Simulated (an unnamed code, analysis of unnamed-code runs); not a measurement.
**The vacancy V_F in ScOF (P2_1/c) at charge 0**

How does the lattice of ScOF (P2_1/c) respond to V_F at charge 0, and which states lie at the filling edge? The model is a cell of 48 host atoms with 1 F taken out.

Method: plane-wave PAW DFT, r2SCAN; relaxation and single points of a defect supercell, in the unnamed code.

**1. Starting point**

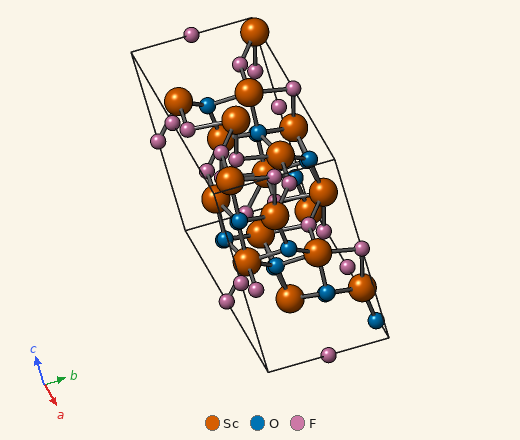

Start, viewed slightly off an axis; scandium orange, oxygen blue, fluorine pink. Bonds to atoms that aren't drawn are left out. Some periodic images of atoms are drawn too.

The cell holds 47 atoms: 16 Sc, 16 O and 15 F. Its edges and angles: a = 9.479 Å, b = 8.448 Å, c = 9.479 Å, α = 109.8°, β = 114.3°, γ = 108.8°. It derives from ScOF (space group P2_1/c). Nearest the centre at fractional (0.493, 0.801, 0.635): Sc11 at 2.13 Å, Sc14 at 2.19 Å, Sc1 at 2.27 Å, O21 at 2.56 Å, F43 at 2.58 Å, F45 at 2.74 Å, F46 at 2.74 Å, F37 at 2.77 Å.

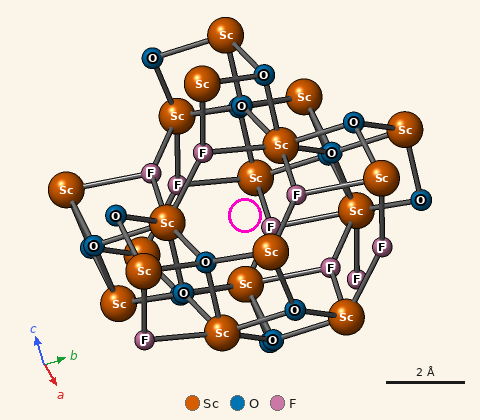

The atoms within 5 Å of the centre. A ring marks the centre wherever it is empty.

The host's dielectric constants go in as inputs: principal values (3.32, 3.97, 4.06) for the electrons alone, principal values (9.11, 14.46, 15.47) with the ions, from a response run on this crystal (DFPT, PBEsol) at that run's own cell.

The cell's shortest repeat is 8.4 Å.

Spin is on, and the cell's moment is fixed at 1 μB.

**2. Relaxation, r2SCAN**

Each atom starts 0.08 Å or so off its site in a random direction. Forces are taken at the zone centre alone. The electron count is odd, so at least one spin is unpaired; this run locks the moment at 1 μB.

Input file q0_M1.relax_smeared/input.yaml:

```yaml
crystal:
  lattice:
    - [-6.06406845, 5.14493176, 5.15802667]
    - [4.2741827, -5.14493176, 5.16083911]
    - [6.06406845, 5.14493176, -5.15802667]
  atoms:
    - { symbol: Sc, position: [0.38010916, 0.48977511, 0.58218967] }
    - { symbol: Sc, position: [0.38010916, 0.98977511, 0.08218967] }
    - { symbol: Sc, position: [0.88010916, 0.48977511, 0.08218967] }
    - { symbol: Sc, position: [0.88010916, 0.98977511, 0.58218967] }
    - { symbol: Sc, position: [0.09241456, 0.26022489, 0.14033405] }
    - { symbol: Sc, position: [0.09241456, 0.76022489, 0.64033405] }
    - { symbol: Sc, position: [0.59241456, 0.26022489, 0.64033405] }
    - { symbol: Sc, position: [0.59241456, 0.76022489, 0.14033405] }
    - { symbol: Sc, position: [0.11989084, 0.01022489, 0.41781033] }
    - { symbol: Sc, position: [0.11989084, 0.51022489, 0.91781033] }
    - { symbol: Sc, position: [0.61989084, 0.01022489, 0.91781033] }
    - { symbol: Sc, position: [0.61989084, 0.51022489, 0.41781033] }
    - { symbol: Sc, position: [0.40758544, 0.23977511, 0.85966595] }
    - { symbol: Sc, position: [0.40758544, 0.73977511, 0.35966595] }
    - { symbol: Sc, position: [0.90758544, 0.23977511, 0.35966595] }
    - { symbol: Sc, position: [0.90758544, 0.73977511, 0.85966595] }
    - { symbol: O, position: [0.37926122, 0.27820185, 0.64515128] }
    - { symbol: O, position: [0.37926122, 0.77820185, 0.14515128] }
    - { symbol: O, position: [0.87926122, 0.27820185, 0.14515128] }
    - { symbol: O, position: [0.87926122, 0.77820185, 0.64515128] }
    - { symbol: O, position: [0.36694944, 0.47179815, 0.35105937] }
    - { symbol: O, position: [0.36694944, 0.97179815, 0.85105937] }
    - { symbol: O, position: [0.86694944, 0.47179815, 0.85105937] }
    - { symbol: O, position: [0.86694944, 0.97179815, 0.35105937] }
    - { symbol: O, position: [0.12073878, 0.22179815, 0.35484872] }
    - { symbol: O, position: [0.12073878, 0.72179815, 0.85484872] }
    - { symbol: O, position: [0.62073878, 0.22179815, 0.85484872] }
    - { symbol: O, position: [0.62073878, 0.72179815, 0.35484872] }
    - { symbol: O, position: [0.13305056, 0.02820185, 0.64894063] }
    - { symbol: O, position: [0.13305056, 0.52820185, 0.14894063] }
    - { symbol: O, position: [0.63305056, 0.02820185, 0.14894063] }
    - { symbol: O, position: [0.63305056, 0.52820185, 0.64894063] }
    - { symbol: F, position: [0.49334763, 0.30089879, 0.13486309] }
    - { symbol: F, position: [0.49334763, 0.80089879, 0.63486309] }
    - { symbol: F, position: [0.99334763, 0.30089879, 0.63486309] }
    - { symbol: F, position: [0.99334763, 0.80089879, 0.13486309] }
    - { symbol: F, position: [0.3339643, 0.44910121, 0.94244884] }
    - { symbol: F, position: [0.3339643, 0.94910121, 0.44244884] }
    - { symbol: F, position: [0.8339643, 0.44910121, 0.44244884] }
    - { symbol: F, position: [0.8339643, 0.94910121, 0.94244884] }
    - { symbol: F, position: [0.00665237, 0.19910121, 0.86513691] }
    - { symbol: F, position: [0.00665237, 0.69910121, 0.36513691] }
    - { symbol: F, position: [0.50665237, 0.19910121, 0.36513691] }
    - { symbol: F, position: [0.50665237, 0.69910121, 0.86513691] }
    - { symbol: F, position: [0.1660357, 0.05089879, 0.05755116] }
    - { symbol: F, position: [0.1660357, 0.55089879, 0.55755116] }
    - { symbol: F, position: [0.6660357, 0.05089879, 0.55755116] }
    - { symbol: F, position: [0.6660357, 0.55089879, 0.05755116] }
  supercell: [1, 1, 1]
  defects: [{ vacancy: 33 }]
basis:
  ecutwfc: 500
  xc_grid: 2
hamiltonian:
  xc: r2scan
kpoints:
  mp_grid: { grid: [1, 1, 1] }
magnetization:
  spin_polarized: true
  initial_magnetization: 1
  spin_locking: { lock_magnetization: hard }
scf:
  occupations: { method: fermi_dirac, width: 0.01 }
  max_iter: 80
output:
  forces: true
  charged_corrections:
    epsilon: [[3.33, 0.0, -0.09], [0.0, 4.06, 0.0], [-0.09, 0.0, 3.96]]
    static_epsilon: [[9.23, 0.0, -0.78], [0.0, 15.47, 0.0], [-0.78, 0.0, 14.34]]
relax:
  f_tol: 0.01
  max_steps: 80
  random_displacement: { amplitude: 0.08, seed: 7 }
checkpoint:
  write: "../q0_M1.relax_smeared.run"
  compress: false
  write_wavefunctions: true
  write_every: 100000
```

Run with:

```console
dft run input.yaml --threads 4 --pin off --max-ram 7536MiB --backend cpu --events-out ev --progress --plain --runs-dir out
```

Numbers of over 12 decimals in the logs are rounded to 6 here.

What it wrote:

```text
[... repeated set-up lines and file paths are left out, and long positions are rounded to six places ...]
Warning: This run holds its total moment fixed (magnetization.spin_locking.lock_magnetization: hard) and mixes its density by anderson or broyden (scf.mixing.algorithm, typed or taken by auto). [...]
Engine: dft, x86_64-unknown-linux-gnu
Pseudopotentials: kind: paw
Pseudopotential: Sc, paw, valence charge 11, recommended cutoff 500 eV (meta_gga), Sc.paw
Pseudopotential: O, paw, valence charge 6, recommended cutoff 500 eV (meta_gga), O.paw
Pseudopotential: F, paw, valence charge 7, recommended cutoff 500 eV (meta_gga), F.paw
Functional definition: r2SCAN
  parameter k0 = 0.174
  parameter k1 = 0.065
  parameter a1 = 4.9479
  exchange = r2scan_x(k0 = k0, k1 = k1, a1 = a1)
  correlation = r2scan_c
Crystal: 47 atoms, lattice volume = 548.882 Å³
Basis set: ecut = 500 eV, 13947 PW (Γ), exchange–correlation on 144×128×144 points (8 copies of the dense FFT grid, shifted against one another)
Bands: 236, of which v1, the nominal top of the filled ones, is band 189 counted from 1 (188 counted from 0)
Symmetry: 1 space group operations
k-points: 1
Non-local potential: Sc, projectors of the file, l = 0: 3, l = 1: 2, l = 2: 3, l = 3: 1
Non-local potential: O, projectors of the file, l = 0: 2, l = 1: 2, l = 2: 1
Non-local potential: F, projectors of the file, l = 0: 2, l = 1: 2, l = 2: 1
PAW form: soft (Blöchl's): semilocal exchange-correlation on the pseudo side does not see the compensation charge
PAW frozen core: Sc, regenerated for the run's functional (the file was generated under x = pbe(κ = 0.804, μ = 0.219515), c = pbe(β = 0.066725))
PAW frozen core: O, regenerated for the run's functional (the file was generated under x = pbe(κ = 0.804, μ = 0.219515), c = pbe(β = 0.066725))
PAW frozen core: F, regenerated for the run's functional (the file was generated under x = pbe(κ = 0.804, μ = 0.219515), c = pbe(β = 0.066725))
PAW one-centre angular grid: Sc, 590 points (default); XC on 160 Gauss nodes
PAW one-centre angular grid: O, 302 points (default); XC on 160 Gauss nodes
PAW one-centre angular grid: F, 302 points (default); XC on 160 Gauss nodes
Initial density: superposition of atomic densities (chi_scale 0.1, normalization cell, long waves kept (reshape's long-wave potential 0.34 eV rms))
Starting moments: Σ|m| = 1 μB on 47 of 47 sites
Initial wavefunctions: pseudopotential atomic-orbital guess
Functional: x = r2scan, c = r2scan; τ floored in thin density (d = 2e-4 eV/Å³)
SCF iter   1: F=—  HF=-55556.160644 eV  |F-HF|=—  |Δ(HF+E_count)|=         —  Δρ=9.56e-2 (↑9.56e-2 ↓9.38e-2)  dr2=2.57e2  dr2_τ=1.94e0  dr2_m=8.83e-2  M=1.000 μB ∫|m|=1.074 μB  β_m=1.00  ethr=3.10e-3  ⟨swp⟩=6.0  Hψ=1560  notcnv=0  defer=58
preconditioner: auto → Resta (q_TF=auto, 2.563 Å⁻¹)  ε∞=8.4  [insulator: Δε(μ)=0.147 eV  Ē_g=8.559 eV  σ=0.010 eV  W_gap=1.00  n_scr=154 (ndim 8)  ℏωp=23.2 eV  f_vac=0.000  D(μ)=0.13/eV (n_scr^D=0)  ε∞_Penn≈8.4]
spin=Collinear: Resta preconditioning applied to the charge; magnetization (m = ρ↑ − ρ↓) channel mixes plain (no charge-response kernel on spin).
SCF iter   2: F=—  HF=-55560.853901 eV  |F-HF|=—  |Δ(HF+E_count)|=    4.69e0  Δρ=3.50e-2 (↑3.48e-2 ↓3.50e-2)  dr2=6.89e1  dr2_τ=4.56e-1  dr2_m=5.13e-3  M=1.000 μB ∫|m|=1.104 μB  β_m=1.00  ethr=3.10e-3  ⟨swp⟩=3.5  Hψ=974  notcnv=0  defer=86  κ⁻¹=1.0e0(r=1)
SCF iter   3: F=—  HF=-55581.625026 eV  |F-HF|=—  |Δ(HF+E_count)|=    2.08e1  Δρ=2.06e-2 (↑2.06e-2 ↓2.06e-2)  dr2=2.32e1  dr2_τ=9.16e-2  dr2_m=3.27e-3  M=1.000 μB ∫|m|=1.115 μB  β_m=1.00  ethr=3.10e-3  ⟨swp⟩=3.5  Hψ=804  notcnv=0  defer=85  κ⁻¹=3.5e-2(r=2)
SCF iter   4: F=—  HF=-55594.543652 eV  |F-HF|=—  |Δ(HF+E_count)|=    1.29e1  Δρ=1.53e-2 (↑1.49e-2 ↓1.53e-2)  dr2=6.95e0  dr2_τ=7.76e-2  dr2_m=9.98e-4  M=1.000 μB ∫|m|=1.079 μB  β_m=1.00  ethr=3.10e-3  ⟨swp⟩=3.0  Hψ=666  notcnv=0  defer=85  κ⁻¹=1.2e-2(r=3)
SCF iter   5: F=—  HF=-55592.927596 eV  |F-HF|=—  |Δ(HF+E_count)|=    1.62e0  Δρ=8.63e-3 (↑8.54e-3 ↓8.63e-3)  dr2=1.44e0  dr2_τ=3.60e-2  dr2_m=6.23e-4  M=1.000 μB ∫|m|=1.044 μB  β_m=1.00  ethr=1.84e-3  ⟨swp⟩=2.0  Hψ=803  notcnv=0  defer=85  κ⁻¹=1.6e-3(r=4)
SCF iter   6: F=—  HF=-55594.813342 eV  |F-HF|=—  |Δ(HF+E_count)|=    1.89e0  Δρ=3.71e-3 (↑3.70e-3 ↓3.71e-3)  dr2=2.37e-1  dr2_τ=5.78e-3  dr2_m=3.15e-4  M=1.000 μB ∫|m|=1.041 μB  β_m=1.00  ethr=3.83e-4  ⟨swp⟩=4.5  Hψ=717  notcnv=0  defer=85  κ⁻¹=4.0e-4(r=5)
SCF iter   7: F=—  HF=-55595.229970 eV  |F-HF|=—  |Δ(HF+E_count)|=         —  Δρ=2.40e-3 (↑2.38e-3 ↓2.40e-3)  dr2=8.09e-2  dr2_τ=1.75e-3  dr2_m=2.32e-5  M=1.000 μB ∫|m|=1.037 μB  β_m=1.00  ethr=6.30e-5  ⟨swp⟩=3.5  Hψ=673  notcnv=0  defer=85
Mixer restart at iter 7: flushing history
SCF iter   8: F=—  HF=-55595.302188 eV  |F-HF|=—  |Δ(HF+E_count)|=   7.22e-2  Δρ=1.84e-3 (↑1.83e-3 ↓1.84e-3)  dr2=5.56e-2  dr2_τ=1.03e-3  dr2_m=3.17e-6  M=1.000 μB ∫|m|=1.037 μB  β_m=1.00  ethr=2.15e-5  ⟨swp⟩=2.5  Hψ=555  notcnv=0  defer=85  κ⁻¹=1.0e0(r=1)
SCF iter   9: F=—  HF=-55595.380107 eV  |F-HF|=—  |Δ(HF+E_count)|=   7.79e-2  Δρ=5.10e-4 (↑5.01e-4 ↓5.10e-4)  dr2=6.95e-3  dr2_τ=6.28e-5  dr2_m=1.22e-5  M=1.000 μB ∫|m|=1.037 μB  β_m=1.00  ethr=1.47e-5  ⟨swp⟩=4.5  Hψ=742  notcnv=0  defer=85  κ⁻¹=6.6e-3(r=2)
SCF iter  10: F=—  HF=-55595.378336 eV  |F-HF|=—  |Δ(HF+E_count)|=   1.77e-3  Δρ=3.31e-4 (↑3.30e-4 ↓3.31e-4)  dr2=2.77e-3  dr2_τ=3.34e-5  dr2_m=1.78e-6  M=1.000 μB ∫|m|=1.038 μB  β_m=1.00  ethr=1.84e-6  ⟨swp⟩=2.0  Hψ=654  notcnv=0  defer=85  κ⁻¹=2.6e-3(r=3)
SCF iter  11: F=—  HF=-55595.383500 eV  |F-HF|=—  |Δ(HF+E_count)|=   5.16e-3  Δρ=2.19e-4 (↑2.19e-4 ↓2.17e-4)  dr2=1.61e-3  dr2_τ=1.21e-5  dr2_m=4.00e-7  M=1.000 μB ∫|m|=1.037 μB  β_m=1.00  ethr=7.36e-7  ⟨swp⟩=2.0  Hψ=483  notcnv=0  defer=85  κ⁻¹=2.2e-3(r=4)
SCF iter  12: F=—  HF=-55595.386266 eV  |F-HF|=—  |Δ(HF+E_count)|=   2.77e-3  Δρ=9.69e-5 (↑9.15e-5 ↓9.69e-5)  dr2=2.75e-4  dr2_τ=2.42e-6  dr2_m=9.69e-7  M=1.000 μB ∫|m|=1.037 μB  β_m=1.00  ethr=4.27e-7  ⟨swp⟩=2.0  Hψ=847  notcnv=0  defer=85  κ⁻¹=3.4e-4(r=5)
SCF iter  13: F=—  HF=-55595.386239 eV  |F-HF|=—  |Δ(HF+E_count)|=   2.76e-5  Δρ=6.53e-5 (↑6.53e-5 ↓6.45e-5)  dr2=8.28e-5  dr2_τ=1.40e-6  dr2_m=3.28e-7  M=1.000 μB ∫|m|=1.037 μB  β_m=1.00  ethr=7.30e-8  ⟨swp⟩=2.5  Hψ=545  notcnv=0  defer=85  κ⁻¹=1.7e-4(r=6)
SCF iter  14: F=—  HF=-55595.386386 eV  |F-HF|=—  |Δ(HF+E_count)|=   1.48e-4  Δρ=2.18e-5 (↑2.18e-5 ↓2.09e-5)  dr2=8.09e-6  dr2_τ=1.74e-7  dr2_m=1.18e-7  M=1.000 μB ∫|m|=1.037 μB  β_m=1.00  ethr=2.20e-8  ⟨swp⟩=3.0  Hψ=787  notcnv=0  defer=85  κ⁻¹=4.9e-5(r=7)
[...]
relax step   3: F+E_penalty+E_count = -55597.24670243 eV  Δ(F+E_penalty+E_count) = -4.464e-1 eV  max|allowed force component| = 6.968e-2 eV/Å  Δτ_max = 0.1008 Å  (9 SCF iters, dr2 threshold 5.81e-5 eV, accepted)
relax step   4: F+E_penalty+E_count = -55597.25367031 eV  Δ(F+E_penalty+E_count) = -6.968e-3 eV  max|allowed force component| = 4.559e-2 eV/Å  Δτ_max = 0.0258 Å  (11 SCF iters, dr2 threshold 3.03e-7 eV, accepted)
relax step   5: F+E_penalty+E_count = -55597.25490992 eV  Δ(F+E_penalty+E_count) = -1.240e-3 eV  max|allowed force component| = 1.488e-2 eV/Å  Δτ_max = 0.0131 Å  (9 SCF iters, dr2 threshold 1.30e-7 eV, accepted)
SCF iter   1: F=—  HF=-55597.254061 eV  |F-HF|=—  |Δ(HF+E_count)|=         —  Δρ=7.63e-5 (↑7.63e-5 ↓7.38e-5)  dr2=7.24e-5  dr2_τ=3.92e-4  dr2_m=5.32e-7  M=1.000 μB ∫|m|=1.039 μB  β_m=1.00  ethr=1.94e-7  ⟨swp⟩=4.5  Hψ=1035  notcnv=0  defer=82
SCF iter   2: F=—  HF=-55597.254973 eV  |F-HF|=—  |Δ(HF+E_count)|=   9.12e-4  Δρ=4.60e-5 (↑4.60e-5 ↓4.57e-5)  dr2=3.38e-5  dr2_τ=6.76e-7  dr2_m=2.15e-8  M=1.000 μB ∫|m|=1.039 μB  β_m=1.00  ethr=1.92e-8  ⟨swp⟩=2.0  Hψ=895  notcnv=0  defer=82  κ⁻¹=1.0e0(r=1)
SCF iter   3: F=—  HF=-55597.254971 eV  |F-HF|=—  |Δ(HF+E_count)|=   2.19e-6  Δρ=2.48e-5 (↑2.48e-5 ↓2.48e-5)  dr2=1.20e-5  dr2_τ=1.93e-7  dr2_m=1.53e-9  M=1.000 μB ∫|m|=1.039 μB  β_m=1.00  ethr=8.97e-9  ⟨swp⟩=2.0  Hψ=641  notcnv=0  defer=82  κ⁻¹=1.6e-2(r=2)
SCF iter   4: F=—  HF=-55597.254970 eV  |F-HF|=—  |Δ(HF+E_count)|=   7.47e-7  Δρ=8.53e-6 (↑8.26e-6 ↓8.53e-6)  dr2=1.49e-6  dr2_τ=2.14e-8  dr2_m=4.89e-9  M=1.000 μB ∫|m|=1.039 μB  β_m=1.00  ethr=3.18e-9  ⟨swp⟩=2.0  Hψ=707  notcnv=0  defer=82  κ⁻¹=4.8e-4(r=3)
SCF iter   5: F=—  HF=-55597.254970 eV  |F-HF|=—  |Δ(HF+E_count)|=   1.51e-8  Δρ=4.17e-6 (↑4.11e-6 ↓4.17e-6)  dr2=3.10e-7  dr2_τ=4.98e-9  dr2_m=1.02e-9  M=1.000 μB ∫|m|=1.039 μB  β_m=1.00  ethr=3.96e-10  ⟨swp⟩=2.5  Hψ=709  notcnv=0  defer=82  κ⁻¹=1.4e-4(r=4)
SCF iter   6: F=—  HF=-55597.254970 eV  |F-HF|=—  |Δ(HF+E_count)|=   6.01e-8  Δρ=2.00e-6 (↑1.95e-6 ↓2.00e-6)  dr2=7.40e-8  dr2_τ=1.28e-9  dr2_m=1.86e-10  M=1.000 μB ∫|m|=1.039 μB  β_m=1.00  ethr=8.22e-11  ⟨swp⟩=2.5  Hψ=726  notcnv=0  defer=82  κ⁻¹=4.8e-5(r=5)
SCF iter   7: F=-55597.254970 eV  HF=-55597.254970 eV  |F-HF|=2.36e-8  |Δ(HF+E_count)|=   1.11e-7  Δρ=1.25e-6 (↑1.25e-6 ↓1.09e-6)  dr2=4.21e-8  dr2_τ=3.20e-10  dr2_m=3.14e-10  M=1.000 μB ∫|m|=1.039 μB  ethr=1.96e-11  ⟨swp⟩=2.0  Hψ=1438  notcnv=0
SCF 6 converged in 7 iterations: F = -55597.254970 eV  dr2 = 4.21e-8
relax step   6: F+E_penalty+E_count = -55597.25496994 eV  Δ(F+E_penalty+E_count) = -6.002e-5 eV  max|allowed force component| = 1.761e-3 eV/Å  Δτ_max = 0.0028 Å  (7 SCF iters, accepted)
NSCF: frozen V_eff on 1 k-points
the band table was solved once a step of the walk had ended and its energy, with any forces and stress, was formed, with the checks that follow a solve (1932 applications of the Hamiltonian). They found nothing against the state; [...]
iter 1 solved again at ethr=5.62e-12 eV; its pass at ethr=3.10e-3 eV (dr2=2.12e-8 eV) is discarded
SCF iter   1: F=—  HF=-55597.254970 eV  |F-HF|=—  |Δ(HF+E_count)|=         —  Δρ=9.62e-7 (↑9.62e-7 ↓9.00e-7)  dr2=1.82e-8  dr2_τ=2.49e-10  dr2_m=1.50e-10  M=1.000 μB ∫|m|=1.039 μB  β_m=1.00  ethr=5.62e-12  ⟨swp⟩=3.0  Hψ=1534  notcnv=0
SCF iter   2: F=-55597.254970 eV  HF=-55597.254970 eV  |F-HF|=1.93e-8  |Δ(HF+E_count)|=   1.92e-8  Δρ=1.01e-6 (↑1.01e-6 ↓8.99e-7)  dr2=3.16e-8  dr2_τ=2.23e-10  dr2_m=8.97e-11  M=1.000 μB ∫|m|=1.039 μB  ethr=4.83e-12  ⟨swp⟩=2.0  Hψ=1186  notcnv=0
SCF 7 converged in 2 iterations: F = -55597.254970 eV  dr2 = 3.16e-8
NSCF: frozen V_eff on 1 k-points
the band table was solved once a step of the walk had ended and its energy, with any forces and stress, was formed, with the checks that follow a solve (1479 applications of the Hamiltonian). They found nothing against the state; [...]
SCF converged after 2 iterations
Stability not checked: this state was not tested for a lower state beside it, because the mixer in use, unlike msr1, does not test its closes by its own steps (another_mixer; see scf.mixing.algorithm and scf.lower_state_search)
Magnetization: 1.0000 μB (189.0000 up, 188.0000 down)
Absolute magnetization: 1.0413 μB (∫|ρ↑−ρ↓|, with the PAW one-centre terms)
Spin contamination: 0.0011 ħ² per cell (⟨S²⟩ above its minimum at these occupations)
Per-site moments (μB) at R_I (Å): [(0.063509, 0.851713), (0.00205499, 0.850089), (0.000566716, 0.851640), [... 44 left out ...]
Free energy (F): -55597.254970 eV
Harris-Foulkes:  -55597.254970 eV  (|F-HF|=1.93e-8)
Internal energy: -55597.254970 eV  (E = F + TS)
E sigma→0 (E₀):  -55597.254970 eV
Fermi energy:    11.097986 (↑ 11.268182, ↓ 9.346496) eV
--- Per-component energies (eV) ---
  E_band       = -3258.984304
  E_kinetic    = 10188.218607
  E_local      = -26477.044091  (includes V_loc(G=0)·N_el)
  E_nonlocal   = 3080.456514
  E_hartree    = 9436.630712
  E_xc         = -4018.526354
  E_vxc        = -5773.292609  (∫ρ·V_xc dr)
  E_paw        = -21008.521576  (= ΣΔE_a)
  E_vpaw       = -3539.222304  (= ΣTr[D̂ρ^β])
  E_aug_tail   = 0.031891  (compensation charges beyond the density's cutoff)
  E_vtau       = 388.605436  (kinetic-family band-sum trace: ∫τ·v_τ [+ j·A + Jᵃ·Aᵃ] dr)
  E_ewald      = -26793.702877
  E_core_change = -4.797798  (= ΣΔE_core)
  E_smearing   = -0.000000  (= −TS)
  E_closure    = 0.000000  (closes the sum)
  Σ components = -55597.254970   (vs F -55597.254970, Δ=0.00e0)
--- Forces (eV/Å), atoms counted from 1 ---
  atom   1  Sc     0.00090835    -0.00062399    -0.00006340
  atom   2  Sc    -0.00015362    -0.00007961    -0.00155151
  [... 8 atoms left out ...]
  atom  11  Sc    -0.00038963     0.00070857    -0.00068077
  [... 2 atoms left out ...]
  atom  14  Sc     0.00173243    -0.00072829     0.00052075
  [... 6 atoms left out ...]
  atom  21  O      0.00179943    -0.00010110     0.00059244
  [... 5 atoms left out ...]
  atom  27  O     -0.00049347     0.00111625     0.00055255
  [... 9 atoms left out ...]
  atom  37  F      0.00023998    -0.00024779    -0.00018579
  [... 1 atom left out ...]
  atom  39  F      0.00046855    -0.00053001     0.00040643
  [... 3 atoms left out ...]
  atom  43  F     -0.00055758    -0.00038881     0.00033486
  [... 1 atom left out ...]
  atom  45  F      0.00014964     0.00004709     0.00042266
  atom  46  F      0.00009932    -0.00012088    -0.00070449
  [... 1 atom left out ...]
  max |Σ_I F_I| component: 3.27e-3 eV/Å
--- Band table (eV) ---
  k-point 0 ↑: bands = ["-42.2024", "-42.1946", "-42.1793", "-42.1651", [... 228 left out ...] "13.8303", "13.8373", "13.9314", "13.9598"]
  k-point 0 ↓: bands = ["-42.1983", "-42.1907", "-42.1769", "-42.1634", [... 228 left out ...] "13.8619", "13.8953", "13.9941", "14.0169"]
--- Relaxed structure (6 steps of the walk, 6 accepted, 0 SCFs on fresh bases) ---
  F+E_penalty+E_count = -55597.25496994 eV   max|allowed force component| = 1.761e-3 eV/Å
  atoms:
    - { symbol: Sc, position: [0.377460, 0.487661, 0.583323] }
    - { symbol: Sc, position: [0.378583, 0.990445, 0.081297] }
    [... 8 atoms left out ...]
    - { symbol: Sc, position: [0.618933, 0.010151, 0.918091] }
    [... 2 atoms left out ...]
    - { symbol: Sc, position: [0.405030, 0.739620, 0.355859] }
    [... 6 atoms left out ...]
    - { symbol: O, position: [0.367293, 0.481999, 0.358902] }
    [... 5 atoms left out ...]
    - { symbol: O, position: [0.619456, 0.220147, 0.853632] }
    [... 9 atoms left out ...]
    - { symbol: F, position: [0.331143, 0.947294, 0.439536] }
    [... 1 atom left out ...]
    - { symbol: F, position: [0.832145, 0.950307, 0.939275] }
    [... 3 atoms left out ...]
    - { symbol: F, position: [0.507086, 0.703105, 0.863212] }
    [... 1 atom left out ...]
    - { symbol: F, position: [0.165077, 0.550187, 0.558584] }
    - { symbol: F, position: [0.663082, 0.047581, 0.558513] }
    [... 1 atom left out ...]
```

It took 71 s on 4 threads of Intel Xeon Platinum 8488C (Sapphire Rapids), shared host; peak memory 1.6 GiB.

(Continued in part 2 of 2.)

[Logs are printed without paths, hosts, clocks, repeated set-up lines and the standing remarks that a program may print on its own settings, such as how far it seeks lower states.]

[Hosts, paths, dates, database ids (printed as entryN), source tags and the programs' standing remarks are cut or masked in the printed files.]

[A defect's name tells the site on which it was built; relaxed atoms can leave that site.]

[For some hosts the program warned that the k-mesh of the response run may be too coarse for force constants and the static dielectric constant; such warnings are not shown here.]
